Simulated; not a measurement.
# Bands by layer and vacuum level of the (100) face of hcp Re (12-atom slab)

Aim: the bands that angle-resolved photoemission would see on the (100) face of hcp Re (12-atom slab), and the vacuum level. Spin–orbit coupling is left out of the bands unless a step names it.

Program: an electronic-structure code. Level of theory: DFT, PBEsol, plane-wave PAW, default files, scalar-relativistic. Results are calculated unless marked as measured.

## 1. The starting structure

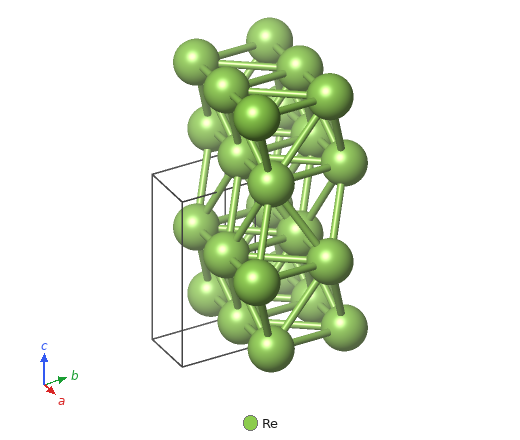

The cell as given, slightly off an axis (rhenium green). 3×2×2 cells are drawn.

Structure file:

```cif
data_structure
_symmetry_space_group_name_H-M 'P 1'
_symmetry_Int_Tables_number 1
_cell_length_a 2.7608
_cell_length_b 2.7608
_cell_length_c 4.4582
_cell_angle_alpha 90.000
_cell_angle_beta 90.000
_cell_angle_gamma 120.000
_cell_volume 29.43
loop_
_atom_site_label
_atom_site_type_symbol
_atom_site_fract_x
_atom_site_fract_y
_atom_site_fract_z
_atom_site_occupancy
Re1 Re 0.66667 0.33333 0.75000 1
Re2 Re 0.33333 0.66667 0.25000 1
```

## 2. The crystal that the slab is cut from

The crystal itself, as given and without relaxation, is the reference for what the surface changes.

File input.yaml:

```yaml
crystal:
  lattice:
    - [2.7608, 0.0, 0.0]
    - [-1.3804, 2.3909229348, 0.0]
    - [0.0, 0.0, 4.4582]
  atoms:
    - { symbol: Re, position: [0.6666666667, 0.3333333333, 0.75] }
    - { symbol: Re, position: [0.3333333333, 0.6666666667, 0.25] }
kpoints:
  mp_grid: { grid: [12, 12, 6] }
scf:
  occupations: { method: fermi_dirac, width: 0.05 }
  n_extra_bands: 4
hamiltonian:
  xc: pbesol
  pseudopotentials: { kind: paw }
output:
  forces: true
  stress: true
```

The run is started by

```bash
$ dft run input.yaml --threads 4 --pin off --max-ram 12288MiB --backend cpu --events-out ev --progress --plain --runs-dir out
```

Numbers of over 12 decimals in the logs are rounded to 6 here.

What it wrote:

```text
scf.n_extra_bands = 4 over 15 filled bands (N_el = 30.0): the run solves 19 bands
Engine: dft, x86_64-unknown-linux-gnu
Pseudopotentials: kind: paw
Pseudopotential: Re, paw, valence charge 15, recommended cutoff 420 eV (normal), Re.paw
Functional definition: PBEsol
  exchange = pbesol_x
  correlation = pbesol_c
Crystal: 2 atoms, lattice volume = 29.428 Å³
Basis set: ecut = 420 eV, 573 PW (Γ), exchange–correlation on 40×40×60 points (8 copies of the dense FFT grid, shifted against one another)
Bands: 19, of which v1, the nominal top of the filled ones, is band 15 counted from 1 (14 counted from 0)
Symmetry: 24 space group operations
Space group: P63/mmc (ITA 194), of the structure as read, at distance tolerance 3.1e-5 Å
k-points: 76 of 864
Non-local potential: Re, projectors of the file, l = 0: 3, l = 1: 2, l = 2: 2, l = 3: 1
PAW form: soft (Blöchl's): semilocal exchange-correlation on the pseudo side does not see the compensation charge
PAW frozen core: Re, regenerated for the run's functional, and the local potential with it (the file was generated under x = pbe(κ = 0.804, μ = 0.219515), c = pbe(β = 0.066725))
PAW one-centre angular grid: Re, 590 points (default); XC on 64 Gauss nodes
Initial density: superposition of atomic densities (neutral atoms: chi_scale 0, normalization atom), corrected by the library's trained network
Initial wavefunctions: pseudopotential atomic-orbital guess
Functional: x = pbesol(κ = 0.804, μ = 0.123457), c = pbesol(β = 0.046)
SCF iter   1: F=—  HF=-21474.493262 eV  |F-HF|=—  |Δ(HF+E_count)|=         —  Δρ=7.99e-3  dr2=5.68e-3  ethr=1.77e-3  ⟨swp⟩=5.7  Hψ=6578  notcnv=0
preconditioner: auto → none  [metal: Δε(μ)=0.031 eV  Ē_g=6.120 eV  σ=0.050 eV  W_gap=0.15  n_scr=8 (ndim 8)  ℏωp=25.6 eV  f_vac=0.000  D(μ)=1.53/eV (n_scr^D=22)  sad-step TF]
SCF iter   2: F=—  HF=-21474.494558 eV  |F-HF|=—  |Δ(HF+E_count)|=   1.30e-3  Δρ=4.71e-3  dr2=2.10e-3  ethr=1.89e-5  ⟨swp⟩=1.3  Hψ=2158  notcnv=0
SCF iter   3: F=—  HF=-21474.495064 eV  |F-HF|=—  |Δ(HF+E_count)|=   5.06e-4  Δρ=2.65e-4  dr2=9.20e-6  ethr=7.00e-6  ⟨swp⟩=1.3  Hψ=1514  notcnv=0
SCF iter   4: F=—  HF=-21474.495019 eV  |F-HF|=—  |Δ(HF+E_count)|=   4.54e-5  Δρ=8.34e-5  dr2=6.78e-7  ethr=3.07e-8  ⟨swp⟩=2.0  Hψ=2520  notcnv=0
iter 5 did not close the SCF: its close was put off for the readings that it lacked (scf_convergence_deferred on its scf_iter line)
SCF iter   5: F=-21474.495019 eV  HF=-21474.495019 eV  |F-HF|=1.24e-8  |Δ(HF+E_count)|=   9.91e-8  Δρ=2.87e-5  dr2=7.85e-8  ethr=2.26e-9  ⟨swp⟩=2.0  Hψ=1934  notcnv=0
SCF iter   6: F=-21474.495019 eV  HF=-21474.495019 eV  |F-HF|=7.64e-10  |Δ(HF+E_count)|=   2.75e-9  Δρ=5.48e-6  dr2=2.72e-9  ethr=2.62e-10  ⟨swp⟩=2.1  Hψ=5304  notcnv=0
SCF 1 converged in 6 iterations: F = -21474.495019 eV  dr2 = 2.72e-9
  greatest PAW one-centre occupation: 0.999 electrons in one spin orbital (limit 2), on the Re atom at site 1 (counted from 0), in its partial waves of l = 0
SCF converged after 6 iterations
Free energy (F): -21474.495019 eV
Harris-Foulkes:  -21474.495019 eV  (|F-HF|=7.64e-10)
Internal energy: -21474.481816 eV  (E = F + TS)
E sigma→0 (E₀):  -21474.488417 eV
Entropy (-TS):   -0.013202 eV (-6.601 meV/atom)
Fermi energy:    23.788804 eV
--- Per-component energies (eV) ---
  E_band       = -148.068080
  E_kinetic    = 1082.834084
  E_local      = -1519.350381  (includes V_loc(G=0)·N_el)
  E_nonlocal   = 101.481183
  E_hartree    = 543.216260
  E_xc         = -802.753695
  E_vxc        = -608.415481  (∫ρ·V_xc dr)
  E_paw        = -17061.780439  (= ΣΔE_a)
  E_vpaw       = -291.048498  (= ΣTr[D̂ρ^β])
  E_aug_tail   = -0.000151  (compensation charges beyond the density's cutoff)
  E_ewald      = -3818.595200
  E_core_change = 0.466523  (= ΣΔE_core)
  E_smearing   = -0.013202  (= −TS)
  E_closure    = 0.000000  (closes the sum)
  Σ components = -21474.495019   (vs F -21474.495019, Δ=0.00e0)
--- Forces (eV/Å), atoms counted from 1 ---
  atom   1  Re     0.00000000    -0.00000000    -0.00000000
  atom   2  Re     0.00000000     0.00000000     0.00000000
  max |Σ_I F_I| component: 0.00e0 eV/Å
--- Stress (GPa, compression-positive) ---
       -4.668450      -0.000000       0.000000
        0.000000      -4.668450      -0.000000
        0.000000      -0.000000      -2.571606
  P = ⅓ Tr σ = -3.9695 GPa (-39.695 kbar)
```

The job ended after 1.7 s (4 threads of Intel Xeon at 2.50GHz (Skylake/Cascade Lake), shared host; peak memory 0.35 GiB).

The column dr2 measures how far the density is from self-consistency, as an energy; F and HF (Harris–Foulkes) agree once it is small.

Numbers from this step:

| Property | Result |
| --- | --- |
| free energy | -21474.4950 eV |
| energy at zero smearing | -21474.4884 eV |
| smearing term TS | 0.01320 eV |
| Fermi energy | 23.79 eV |
| symmetry operations | 24 |
| pressure | -3.970 GPa |

At this lattice the functional leaves a pressure of -4.0 GPa, which narrows the bands against the functional's own equilibrium.

The run ends at a pressure of -3.97 GPa.

## 3. Relaxing the atoms

System of this step: Re. The cell holds 12 atoms: 12 Re. Cell: a = 2.761 Å, b = 4.458 Å, c = 26.752 Å, α = 90.0°, β = 90.0°, γ = 90.0°. It derives from Re. How the cell was made: stoichiometric; both faces alike. Regions: L1, 1 atom (1 Re); L2, 1 atom (1 Re); L3, 1 atom (1 Re); mid, 4 atoms (4 Re); rest, 5 atoms (5 Re). Vacuum lies along c.

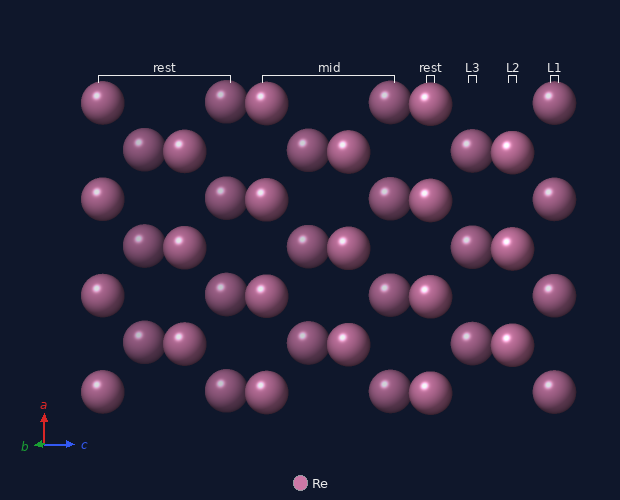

The cell of this step (rhenium pink). 3×1×1 cells are drawn. Some periodic images of atoms are drawn too.

The cut or typed positions aren't at rest, and spectra shift with geometry, so the relaxation comes first. 4 atoms are held to stand for the bulk.

File input.yaml:

```yaml
crystal:
  lattice:
    - [2.7608, 0.0, 0.0]
    - [0.0, 4.4582, 0.0]
    - [0.0, 0.0, 26.7515889855]
  atoms:
    - { symbol: Re, position: [1.0, 0.25, 0.7383333] }
    - { symbol: Re, position: [0.5, 0.75, 0.708541638] }
    - { symbol: Re, position: [0.5, 0.25, 0.648958313] }
    - { symbol: Re, position: [1.0, 0.75, 0.61916665] }
    - { symbol: Re, position: [1.0, 0.25, 0.559583325] }
    - { symbol: Re, position: [0.5, 0.75, 0.529791663] }
    - { symbol: Re, position: [0.5, 0.25, 0.470208337] }
    - { symbol: Re, position: [1.0, 0.75, 0.440416675] }
    - { symbol: Re, position: [1.0, 0.25, 0.38083335] }
    - { symbol: Re, position: [0.5, 0.75, 0.351041687] }
    - { symbol: Re, position: [0.5, 0.25, 0.291458362] }
    - { symbol: Re, position: [1.0, 0.75, 0.2616667] }
kpoints:
  mp_grid: { grid: [12, 8, 1] }
scf:
  occupations: { method: fermi_dirac, width: 0.05 }
  n_extra_bands: 11
hamiltonian:
  xc: pbesol
  pseudopotentials: { kind: paw }
output:
  forces: true
  write_potential: true
  volumetric_format: []
relax:
  f_tol: 0.03
  max_steps: 45
  constraints: [{ sites: [4, 5, 6, 7] }]
```

What it wrote:

```text
[...]
Crystal: 12 atoms, lattice volume = 329.264 Å³
Basis set: ecut = 420 eV, 6475 PW (Γ), exchange–correlation on 40×60×360 points (8 copies of the dense FFT grid, shifted against one another)
Bands: 101, of which v1, the nominal top of the filled ones, is band 90 counted from 1 (89 counted from 0)
Symmetry: 8 space group operations
[...]
k-points: 35 of 96
[...]
SCF iter   1: F=—  HF=-128841.714246 eV  |F-HF|=—  |Δ(HF+E_count)|=         —  Δρ=9.73e-3  dr2=2.84e0  ethr=1.77e-3  ⟨swp⟩=9.2  Hψ=17238  notcnv=0  defer=3
[...]
SCF iter   7: F=-128841.637432 eV  HF=-128841.637434 eV  |F-HF|=2.16e-6  |Δ(HF+E_count)|=   3.14e-7  Δρ=1.49e-5  dr2=3.31e-6  ethr=1.25e-8  ⟨swp⟩=14.0  Hψ=35817  notcnv=0
SCF 1 converged in 7 iterations: F = -128841.637432 eV  dr2 = 3.31e-6
  Residual-converged pass: ⟨swp⟩=1.0  Hψ=3675  notcnv=0  max |occ|·‖R‖ = 7.0e-9 eV (tolerance 1.0e-8 eV)  dr2=3.31e-6  dr2_onsite=6.96e-9  max |Δocc| = 2.4e-10
[...]
relax step   1: F+E_penalty+E_count = -128841.63743223 eV  Δ(F+E_penalty+E_count) = +0.000e0 eV  max|allowed force component| = 1.638e0 eV/Å  Δτ_max = 0.0000 Å  (7 SCF iters, dr2 threshold 2.25e-5 eV, accepted)
[...]
iter 1 solved again at ethr=7.04e-4 eV; its pass at ethr=3.10e-3 eV (dr2=1.27e0 eV) is discarded
[...]
SCF iter   6: F=-128841.763328 eV  HF=-128841.763346 eV  |F-HF|=1.77e-5  |Δ(HF+E_count)|=   6.08e-5  Δρ=6.57e-5  dr2=3.93e-5  ethr=5.56e-8  ⟨swp⟩=12.8  Hψ=38941  notcnv=0
SCF 2 converged in 6 iterations: F = -128841.763328 eV  dr2 = 3.93e-5
[...]
relax step   2: F+E_penalty+E_count = -128841.76332839 eV  Δ(F+E_penalty+E_count) = -1.259e-1 eV  max|allowed force component| = 1.495e0 eV/Å  Δτ_max = 0.1948 Å  (6 SCF iters, dr2 threshold 1.00e-4 eV, accepted)
SCF iter   1: F=—  HF=-128841.928337 eV  |F-HF|=—  |Δ(HF+E_count)|=         —  Δρ=5.90e-3  dr2=1.03e0  ethr=1.49e-3  ⟨swp⟩=4.2  Hψ=7238  notcnv=0  defer=39
[...]
SCF iter   5: F=-128841.888457 eV  HF=-128841.888460 eV  |F-HF|=2.79e-6  |Δ(HF+E_count)|=   5.20e-5  Δρ=6.53e-5  dr2=1.75e-5  ethr=5.56e-8  ⟨swp⟩=12.6  Hψ=40432  notcnv=0
SCF 3 converged in 5 iterations: F = -128841.888457 eV  dr2 = 1.75e-5
relax step   3: F+E_penalty+E_count = -128841.88845696 eV  Δ(F+E_penalty+E_count) = -1.251e-1 eV  max|allowed force component| = 1.695e-1 eV/Å  Δτ_max = 0.0718 Å  (5 SCF iters, dr2 threshold 1.00e-4 eV, accepted)
[...]
relax step   4: F+E_penalty+E_count = -128841.89403037 eV  Δ(F+E_penalty+E_count) = -5.573e-3 eV  max|allowed force component| = 1.373e-2 eV/Å  Δτ_max = 0.0251 Å  (6 SCF iters, dr2 threshold 1.80e-6 eV, accepted)
[...]
SCF iter   3: F=-128841.894031 eV  HF=-128841.894031 eV  |F-HF|=1.11e-8  |Δ(HF+E_count)|=   5.33e-8  Δρ=3.16e-6  dr2=8.54e-8  ethr=5.56e-11  ⟨swp⟩=10.3  Hψ=31595  notcnv=0
SCF 5 converged in 3 iterations: F = -128841.894031 eV  dr2 = 8.54e-8
relax step   5: F+E_penalty+E_count = -128841.89403052 eV  Δ(F+E_penalty+E_count) = -1.550e-7 eV  max|allowed force component| = 1.362e-2 eV/Å  Δτ_max = 0.0000 Å  (3 SCF iters, accepted)
NSCF: frozen V_eff on 35 k-points
the band table was solved once a step of the walk had ended and its energy, with any forces and stress, was formed, with the checks that follow a solve (16987 applications of the Hamiltonian). They found nothing against the state; the energy, forces and stress were not computed again (output.eigenvalues in the input reference)
WARN: The output density's exchange-correlation potential varies sharply where the density is thin. Do not read a vacuum level from v_tot or v_xc, or from such a field of the output density. On a cell that repeats whose density bears no net charge and no dipole along the vacuum's axis use v_es (v_loc + v_h of the components); under efield.dipole_correction with no amplitude use v_es + v_field, which holds any externa [...]
SCF converged after 3 iterations
Free energy (F): -128841.894031 eV
[...]
Internal energy: -128841.794595 eV  (E = F + TS)
E sigma→0 (E₀):  -128841.844313 eV
Entropy (-TS):   -0.099436 eV (-8.286 meV/atom)
Fermi energy:    10.641612 eV
[...]
--- Forces (eV/Å), atoms counted from 1 ---
  atom   1  Re     0.00000000     0.00000000     0.00176446
  atom   2  Re     0.00000000     0.00000000     0.00684174
  atom   3  Re     0.00000000     0.00000000    -0.00921154
  atom   4  Re     0.00000000     0.00000000     0.01361968
  atom   5  Re     0.00000000     0.00000000    -0.20075257
  atom   6  Re     0.00000000     0.00000000    -0.00007918
  atom   7  Re     0.00000000     0.00000000     0.00007918
  atom   8  Re     0.00000000     0.00000000     0.20075257
  atom   9  Re     0.00000000     0.00000000    -0.01361968
  atom  10  Re     0.00000000     0.00000000     0.00921154
  atom  11  Re     0.00000000     0.00000000    -0.00684174
  atom  12  Re     0.00000000     0.00000000    -0.00176446
  max |Σ_I F_I| component: 4.77e-18 eV/Å
--- Band table (eV; the first three rows and the last of 35) ---
  k-point 0: bands = [... 86 lower, 9.9206, 9.9957, 10.0417, 10.1813, 10.2348, 10.2410, 10.5176, 10.6245, ... 7 higher]
  k-point 1: bands = [... 86 lower, 9.9332, 10.0432, 10.2050, 10.3090, 10.4641, 10.7438, 10.7857, 10.8153, ... 7 higher]
  k-point 2: bands = [... 86 lower, 9.7395, 9.9168, 10.2651, 10.5618, 10.6344, 10.7108, 10.8160, 11.0684, ... 7 higher]
  k-point 34: bands = [... 86 lower, 10.7829, 10.7829, 11.2542, 11.2542, 11.5808, 11.5808, 12.0480, 12.0480, ... 7 higher]
--- Relaxed structure (5 steps of the walk, 5 accepted, 0 SCFs on fresh bases) ---
  F+E_penalty+E_count = -128841.89403052 eV   max|allowed force component| = 1.362e-2 eV/Å
  atoms:
    - { symbol: Re, position: [1.0, 0.25, 0.732329] }
    - { symbol: Re, position: [0.5, 0.75, 0.707843] }
    - { symbol: Re, position: [0.5, 0.25, 0.648387] }
    - { symbol: Re, position: [1.0, 0.75, 0.619305] }
    - { symbol: Re, position: [1.0, 0.25, 0.559583] }
    - { symbol: Re, position: [0.5, 0.75, 0.529791663] }
    - { symbol: Re, position: [0.5, 0.25, 0.470208] }
    - { symbol: Re, position: [1.0, 0.75, 0.440417] }
    - { symbol: Re, position: [1.0, 0.25, 0.380695] }
    - { symbol: Re, position: [0.5, 0.75, 0.351613] }
    - { symbol: Re, position: [0.5, 0.25, 0.292157] }
    - { symbol: Re, position: [1.0, 0.75, 0.267671] }
```

Elapsed: 2.1 min, on 4 threads; peak memory 1.5 GiB; 7.6 min of CPU time.

Relaxation path:

```csv
step,energy less that of the first step (eV),largest force component (eV/Å)
1,0.0000,1.6377
2,-0.1259,1.4951
3,-0.2510,0.1695
4,-0.2566,0.0137
5,-0.2566,0.0136
```

Forces are held to the 8 operations that the run works with; a distortion that breaks them can't arise in this run.

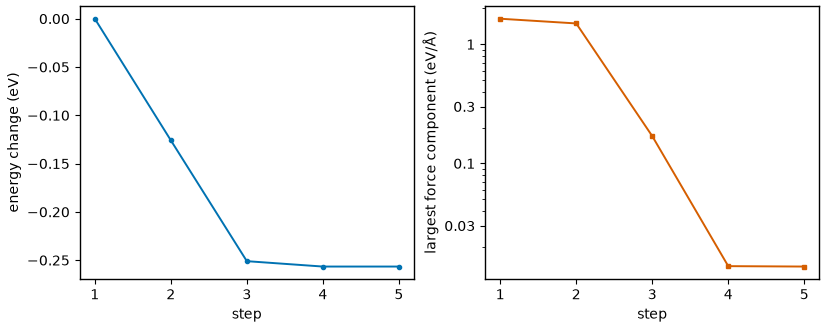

Energy and largest force along the relaxation.

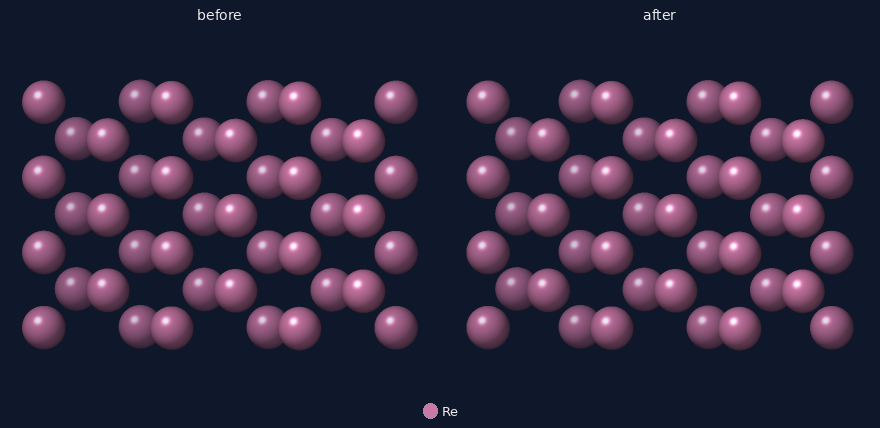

The structure before and after the relaxation, drawn at the same scale.

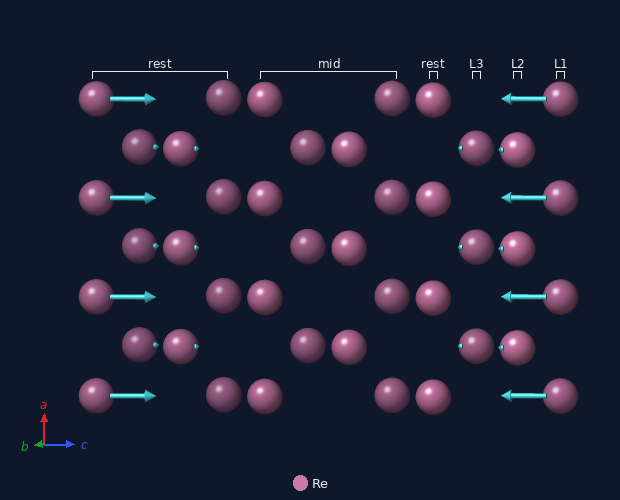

Displacements in the relaxation, exaggerated; the longest in the cell stands for 0.16 Å. 3×1×1 cells are drawn. Some periodic images of atoms are drawn too.

The atoms that moved most (Å):

```csv
atom,dx,dy,dz,length
Re1,0.000,0.000,-0.161,0.161
Re12,0.000,0.000,0.161,0.161
Re11,0.000,0.000,0.019,0.019
Re2,0.000,0.000,-0.019,0.019
Re3,0.000,0.000,-0.015,0.015
Re10,0.000,0.000,0.015,0.015
```

Numbers from this step:

```
free energy               : -128841.8940 eV
energy at zero smearing   : -128841.8443 eV
smearing term TS          : 0.09944 eV
Fermi energy              : 10.64 eV
symmetry operations       : 8
work function, upper face : 4.799 eV
work function, lower face : 4.799 eV
```

The relaxation ends 21 meV an atom lower, with a largest force component of 0.014 eV/Å on the free atoms.

[end of part 1 of 3]

[Logs are printed without paths, hosts, clocks, repeated set-up lines and the standing remarks that a program may print on its own settings, such as how far it seeks lower states.]

[Hosts, paths, dates, database ids (printed as entryN), source tags and the programs' standing remarks are cut or masked in the printed files.]

[Maps of the electrostatic potential energy from the program leave out the sawtooth potential of an applied field or a dipole correction, so their vacuum need not be flat; work functions include it.]
